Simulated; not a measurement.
# Geometry relaxation, with input and output: Si8ClO16 (part 3 of 3)

Si8ClO16 (slab, 25 atoms in the cell); DFT PBE-D3(BJ), scalar-relativistic, plane waves, PAW, PAW set soft_1, spin-polarised; cutoff 420 eV, 2×2×1 k-mesh, Gaussian smearing of 0.05 eV, collinear spins. The structure derives from an entry of the Crystallography Open Database. The input holds or restrains some coordinates. It belongs to a series of runs on one base structure; here: end point B relaxed.

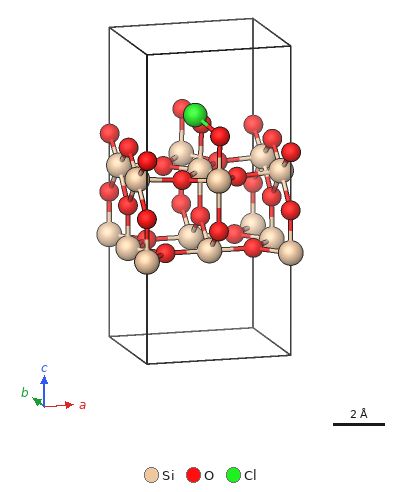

Fig. 1: The geometry at step 12 of the log (ball-and-stick view of the cell of the calculation, with the vacuum cut short, seen slightly off an axis).

```
Magnetization: 0.0000 μB (67.5000 up, 67.5000 down)
Absolute magnetization: 0.0000 μB (∫|ρ↑−ρ↓|, with the PAW one-centre terms)
Spin contamination: 0.0000 ħ² per cell (⟨S²⟩ above its minimum at these occupations)
Per-site moments (μB) at R_I (Å): [(-3.295551929603134e-9, 0.7153928701303323), (-2.0210622906203194e-9, 0.7139157169479242), (3.944573559509631e-9, 0.7153928701303323), (-7.805888449935138e-9, 0.7272898985764228), (1.4383210364464974e-8, 0.7110464991285629), (2.0042662363570057e-8, 0.7272898666645821), (8.936274214425105e-9, 0.718952680436728), (-3.5314572971352034e-10, 0.6919051069830596), (-5.588571668415122e-8, 0.6607467334001572), (4.743826858037815e-8, 0.723560893884893), (3.983044942891362e-8, 0.6895417562892331), (-9.440264177802145e-9, 0.72191895854035), (-2.889144881767842e-9, 0.7153945049768279), (3.28517595533554e-9, 0.7110464991285629), (5.96396768184493e-9, 0.7153945049768279), (-4.9272800812432305e-9, 0.7272898985764228), (1.152335774499637e-8, 0.7110521622322571), (9.487863071633788e-9, 0.7272898666645821), (-1.8995806127568566e-8, 0.7189534814799139), (2.5361397950751915e-9, 0.6895336222436298), (1.7618955755170744e-7, 0.6607381370532862), (-5.747977078214358e-8, 0.718952680436728), (1.4797945488223605e-8, 0.6895336222436298), (1.7695473063663383e-8, 0.7205261269489637), (-2.1531040556527342e-7, 0.6607381370532862)]
Free energy (F): -15256.660040 eV
Harris-Foulkes:  -15256.660040 eV  (|F-HF|=9.48e-10)
Internal energy: -15256.660021 eV  (E = F + TS)
E sigma→0 (E₀):  -15256.660030 eV
Entropy (-TS):   -0.000019 eV (-0.001 meV/atom)
Fermi energy:    1.138476 eV
--- Per-component energies (eV) ---
  E_band       = -1118.246179
  E_kinetic    = 3272.250021
  E_local      = -68992.911013  (includes V_loc(G=0)·N_el)
  E_nonlocal   = 1033.418095
  E_hartree    = 33137.407324
  E_xc         = -1719.775174
  E_vxc        = -1983.079188  (∫ρ·V_xc dr)
  E_paw        = -7364.958044  (= ΣΔE_a)
  E_vpaw       = -722.752142  (= ΣTr[D̂ρ^β])
  E_aug_tail   = 0.012843  (compensation charges beyond the density's cutoff)
  E_ewald      = 25382.017549
[...]
  E_disp       = -4.121622  (pairwise vdW)
  E_smearing   = -0.000019  (= −TS)
  E_closure    = -0.000000  (closes the sum)
  Σ components = -15256.660040   (vs F -15256.660040, Δ=0.00e0)
--- Forces (eV/Å), atoms counted from 1 ---
  atom   1  Si    -0.03229024    -0.03328525     6.39845456
  atom   2  Si     0.03451587    -0.00010643    -0.59996781
  atom   3  O      0.00453281     0.00092992    -0.00607597
  atom   4  O     -1.97381441     0.00007001    -2.82247282
  atom   5  O     -0.00170947    -0.00135152    -0.00978030
  atom   6  O      1.99615048    -0.00008800    -2.88599566
  atom   7  Si     0.00787472     0.00145091     0.01406591
  atom   8  Si    -0.00522556    -0.00014628     0.02083771
  atom   9  O     -0.00198591     0.00183046    -0.00495253
  atom  10  O     -0.00817356     0.00010662    -0.00362893
  atom  11  O     -0.00057028    -0.00163427    -0.00572000
  atom  12  O     -0.00426457     0.00006406     0.00788613
  atom  13  Si    -0.03231567     0.03327147     6.39840888
  atom  14  Si     0.00730057    -0.00003906    -0.70600013
  atom  15  O      0.00478292    -0.00076467    -0.00624908
  atom  16  O     -1.97650303    -0.00013805    -2.87359349
  atom  17  O     -0.00205225     0.00153236    -0.00964477
  atom  18  O      1.97769524     0.00002579    -2.92111807
  atom  19  Si     0.00787796    -0.00112902     0.01426316
  atom  20  Si    -0.00789584     0.00048864     0.00343146
  atom  21  O     -0.00191832    -0.00201750    -0.00543187
  atom  22  O      0.00243387    -0.00002283     0.00310055
  atom  23  O     -0.00031035     0.00173774    -0.00519294
  atom  24  O      0.00151442    -0.00037732     0.00958672
  atom  25  Cl     0.00433899    -0.00040820    -0.00417646
  max |Σ_I F_I| component: 3.42e-5 eV/Å
--- Relaxed structure (17 steps of the walk, 16 accepted, 0 SCFs on fresh bases) ---
  F+E_penalty+E_count = -15256.66003950 eV   max|allowed force component| = 2.084e-2 eV/Å
  atoms:
    - { symbol: Si, position: [0.0, 0.0, 0.05629264] }
    - { symbol: Si, position: [0.5000000099999999, 0.25, 0.05629264] }
    - { symbol: O, position: [-0.00109894230969195, -0.0007073123878851583, 0.15391924921661915] }
    - { symbol: O, position: [0.19479999999999997, 0.25, 0.05629264] }
    - { symbol: O, position: [0.5005795742444878, -0.0008438803144392281, 0.11804047755836426] }
    - { symbol: O, position: [0.8052000199999999, 0.25, 0.05629264] }
    - { symbol: Si, position: [0.49973546243831385, -0.00021396452757662464, 0.22808627370407852] }
    - { symbol: Si, position: [-0.0025488956627432533, 0.24999387739714155, 0.2284946815957238] }
    - { symbol: O, position: [0.5124158892712596, 0.00704197085420707, 0.3316742292861923] }
    - { symbol: O, position: [0.6908198437580331, 0.24999633683993616, 0.22109926901342677] }
    - { symbol: O, position: [0.002279766531031083, 0.0015733716902481705, 0.2863158034612181] }
    - { symbol: O, position: [0.3096421240511216, 0.24999928913449807, 0.22127259575324212] }
    - { symbol: Si, position: [0.0, 0.5, 0.05629264] }
    - { symbol: Si, position: [0.5000000099999999, 0.75, 0.05629264] }
    - { symbol: O, position: [-0.0011028266707531528, 0.500703055267128, 0.1539194702371982] }
    - { symbol: O, position: [0.19479999999999997, 0.75, 0.05629264] }
    - { symbol: O, position: [0.5005855104586681, 0.5008419781078688, 0.11804099306977071] }
    - { symbol: O, position: [0.8052000199999999, 0.75, 0.05629264] }
    - { symbol: Si, position: [0.49973711401625914, 0.5002111954443281, 0.22808330692577686] }
    - { symbol: Si, position: [0.0016988244747727997, 0.749993220281819, 0.23025934692536912] }
    - { symbol: O, position: [0.5124186837449786, 0.49297716582795786, 0.3316734979948841] }
    - { symbol: O, position: [0.6893681642178899, 0.749999777785499, 0.22574686723372112] }
    - { symbol: O, position: [0.002274193853393232, 0.4984148315698727, 0.28631466046605225] }
    - { symbol: O, position: [0.30965354843285964, 0.7500005499835636, 0.2227230111795922] }
    - { symbol: Cl, position: [0.39470724133240437, 0.2500134054611214, 0.36724636078026746] }
```

**Trajectory as extended XYZ (Å, eV, eV/Å), 4 of the 17 frames kept, from step=1 to step=17**
```
25
Lattice="5.9169 0.0000 0.0000 0.0000 5.3368 0.0000 0.0000 0.0000 17.7643" Properties=species:S:1:pos:R:3:forces:R:3 step=1 energy=-15253.37004
Si    0.0000    0.0000    1.0000    0.0057   0.0022   5.1940
Si    2.9585    1.3342    1.0000    0.0047  -0.0057  -0.0885
O     0.0000    0.0000    2.8058   -0.0511  -0.0410  -3.2561
O     1.1526    1.3342    1.0000   -1.6895  -0.0134  -2.0484
O     2.9585    0.0000    2.1526    0.0203  -0.0200  -1.5085
O     4.7643    1.3342    1.0000    1.6893  -0.0135  -2.0558
Si    2.9585    0.0000    3.9585   -0.2850   0.2402   2.8284
Si    0.0000    1.3342    3.9585   -0.0167   0.0021   4.5468
O     2.9585    0.0000    5.7643    0.4166  -0.7801  -0.1467
O     4.1111    1.3342    3.9585   -0.4177   0.1101  -1.0025
O     0.0000    0.0000    5.1111   -0.0650  -0.0376  -1.4608
O     1.8058    1.3342    3.9585    0.3110   0.0408  -1.2238
Si    0.0000    2.6684    1.0000    0.0041  -0.0033   5.1479
Si    2.9585    4.0026    1.0000   -0.0142   0.0061  -0.1016
O     0.0000    2.6684    2.8058   -0.0416   0.0309  -3.2375
O     1.1526    4.0026    1.0000   -1.6890   0.0123  -2.0556
O     2.9585    2.6684    2.1526    0.0166   0.0215  -1.5243
O     4.7643    4.0026    1.0000    1.6832   0.0122  -2.0507
Si    2.9585    2.6684    3.9585   -0.5466  -0.3760   2.2805
Si    0.0000    4.0026    3.9585    0.2786  -0.0048   4.6602
O     2.9585    2.6684    5.7643   -0.3252  -0.0947   2.1919
O     4.1111    4.0026    3.9585   -0.7526  -0.3486  -0.4610
O     0.0000    2.6684    5.1111   -0.2410   0.0613  -1.6770
O     1.8058    4.0026    3.9585    0.4756  -0.0005  -1.0769
Cl    1.9723    1.7789    6.8643    1.2294   1.1996  -1.8730
25
Lattice="5.9169 0.0000 0.0000 0.0000 5.3368 0.0000 0.0000 0.0000 17.7643" Properties=species:S:1:pos:R:3:forces:R:3 step=6 energy=-15255.29859
Si    0.0000    0.0000    1.0000    0.0866  -0.0037   6.6399
Si    2.9585    1.3342    1.0000   -0.0343   0.3119  -0.0316
O     0.0169    0.0011    2.7314   -0.0122  -0.0045   0.0100
O     1.1526    1.3342    1.0000   -1.6906  -0.0030  -3.3876
O     2.9554   -0.0016    1.9835    0.0132   0.0588  -0.0767
O     4.7643    1.3342    1.0000    1.6568   0.0421  -3.2439
Si    2.9806   -0.0044    4.3615    0.0949   0.0717  -0.0051
Si    0.0003    1.3346    4.0841   -0.0863  -0.0455   0.0887
O     3.1416   -0.0445    6.0227   -0.2052  -0.0135   0.1838
O     4.0863    1.3252    3.9607    0.0535   0.1954  -0.0986
O     0.0017    0.0076    5.0982    0.1140  -0.1575  -0.1395
O     1.8622    1.3320    4.0219   -0.1194   0.0122   0.1884
Si    0.0000    2.6684    1.0000    0.0930   0.0025   6.5405
Si    2.9585    4.0026    1.0000   -0.0532  -0.3356  -0.0745
O     0.0205    2.6679    2.7273   -0.0313   0.0000   0.0356
O     1.1526    4.0026    1.0000   -1.7064   0.0007  -3.3943
O     2.9450    2.6692    2.0240    0.1106  -0.0342   0.0918
O     4.7643    4.0026    1.0000    1.6635  -0.0454  -3.2368
Si    2.9739    2.6686    4.1986    0.0177  -0.0884  -0.1060
Si    0.0180    4.0074    4.0918   -0.0413   0.0145   0.1512
O     3.1519    2.7529    5.9718    0.0280   0.1690   0.1133
O     4.0881    3.9999    3.9736    0.0030  -0.0484   0.0790
O    -0.0088    2.6662    5.0847    0.1079   0.1938  -0.0640
O     1.8585    4.0127    4.0002   -0.1855  -0.1463   0.0131
Cl    2.1195    2.0178    7.0135    0.1231  -0.1468  -0.2773
25
Lattice="5.9169 0.0000 0.0000 0.0000 5.3368 0.0000 0.0000 0.0000 17.7643" Properties=species:S:1:pos:R:3:forces:R:3 step=12 energy=-15256.59320
Si    0.0000    0.0000    1.0000   -0.0305  -0.0170   6.2304
Si    2.9585    1.3342    1.0000    0.0354   0.2774  -0.9679
O    -0.0044   -0.0049    2.7234   -0.0035  -0.0129   0.1501
O     1.1526    1.3342    1.0000   -1.9451   0.0444  -2.8430
O     2.9604   -0.0035    2.0525    0.0154  -0.0055   0.4272
O     4.7643    1.3342    1.0000    1.9754   0.0154  -2.9141
Si    2.9591   -0.0153    4.1008   -0.0983   0.2131  -0.3659
Si   -0.0115    1.3299    4.0525    0.0275  -0.0603   0.0005
O     3.0088    0.0029    5.8899    0.1362   0.4382   0.2030
O     4.0862    1.3121    3.9257    0.0503   0.2332   0.0009
O     0.0161    0.0023    5.0739   -0.0147  -0.0241   0.0429
O     1.8364    1.3179    3.9230   -0.0273   0.1311  -0.0122
Si    0.0000    2.6684    1.0000   -0.0353   0.0074   6.0904
Si    2.9585    4.0026    1.0000    0.0121  -0.3403  -1.0411
O    -0.0088    2.6663    2.7245    0.0253   0.0491   0.1418
O     1.1526    4.0026    1.0000   -1.9502  -0.0750  -2.8681
O     2.9667    2.6685    2.1129   -0.0276   0.0440  -0.0956
O     4.7643    4.0026    1.0000    1.9620  -0.0454  -2.9246
Si    2.9618    2.6655    3.9750   -0.1069  -0.1427   0.3327
Si    0.0095    4.0031    4.0675    0.0611   0.0116   0.0911
O     3.0262    2.6584    5.8493    0.3101  -0.0974  -0.1886
O     4.0797    4.0074    3.9768    0.1298  -0.1726   0.0957
O     0.0169    2.6620    5.0662   -0.0355  -0.0087   0.0778
O     1.8366    4.0068    3.9305   -0.1083  -0.1431   0.0268
Cl    2.3838    1.3708    6.5082   -0.3576  -0.3199   0.3096
25
Lattice="5.9169 0.0000 0.0000 0.0000 5.3368 0.0000 0.0000 0.0000 17.7643" Properties=species:S:1:pos:R:3:forces:R:3 step=17 energy=-15256.66004
Si    0.0000    0.0000    1.0000   -0.0323  -0.0333   6.3985
Si    2.9585    1.3342    1.0000    0.0345  -0.0001  -0.6000
O    -0.0065   -0.0038    2.7343    0.0045   0.0009  -0.0061
O     1.1526    1.3342    1.0000   -1.9738   0.0001  -2.8225
O     2.9619   -0.0045    2.0969   -0.0017  -0.0014  -0.0098
O     4.7643    1.3342    1.0000    1.9962  -0.0001  -2.8860
Si    2.9569   -0.0011    4.0518    0.0079   0.0015   0.0141
Si   -0.0151    1.3342    4.0591   -0.0052  -0.0001   0.0208
O     3.0319    0.0376    5.8920   -0.0020   0.0018  -0.0050
O     4.0875    1.3342    3.9277   -0.0082   0.0001  -0.0036
O     0.0135    0.0084    5.0862   -0.0006  -0.0016  -0.0057
O     1.8321    1.3342    3.9308   -0.0043   0.0001   0.0079
Si    0.0000    2.6684    1.0000   -0.0323   0.0333   6.3984
Si    2.9585    4.0026    1.0000    0.0073   0.0000  -0.7060
O    -0.0065    2.6722    2.7343    0.0048  -0.0008  -0.0062
O     1.1526    4.0026    1.0000   -1.9765  -0.0001  -2.8736
O     2.9619    2.6729    2.0969   -0.0021   0.0015  -0.0096
O     4.7643    4.0026    1.0000    1.9777   0.0000  -2.9211
Si    2.9569    2.6695    4.0517    0.0079  -0.0011   0.0143
Si    0.0101    4.0026    4.0904   -0.0079   0.0005   0.0034
O     3.0319    2.6309    5.8920   -0.0019  -0.0020  -0.0054
O     4.0789    4.0026    4.0102    0.0024   0.0000   0.0031
O     0.0135    2.6599    5.0862   -0.0003   0.0017  -0.0052
O     1.8322    4.0026    3.9565    0.0015  -0.0004   0.0096
Cl    2.3355    1.3343    6.5239    0.0043  -0.0004  -0.0042
```

**Key numbers**

| quantity | value |
| --- | --- |
| outcome | converged under the restraints of the input |
| electrons treated | 135 |
| free energy | −15256.6600 eV |
| Fermi energy | 1.138 eV |
| net moment of the cell | 0.00 μB |
| integrated absolute moment | 0.00 μB |
| final volume | 560.95 Å³ |
| largest force (length of the vector) at the end, held atoms and coordinates included | 6.399 eV/Å |
| hardware | 2 threads of Arm Neoverse V2, 24 GiB of memory available, shared host |
| wall time | 4.1 min (CPU time 8 min) |
| peak memory | 1.1 GiB |

Warnings of the run: starting moments were lost or changed. The k-point mesh may be coarse for a cell of this size, so the results may not be converged.
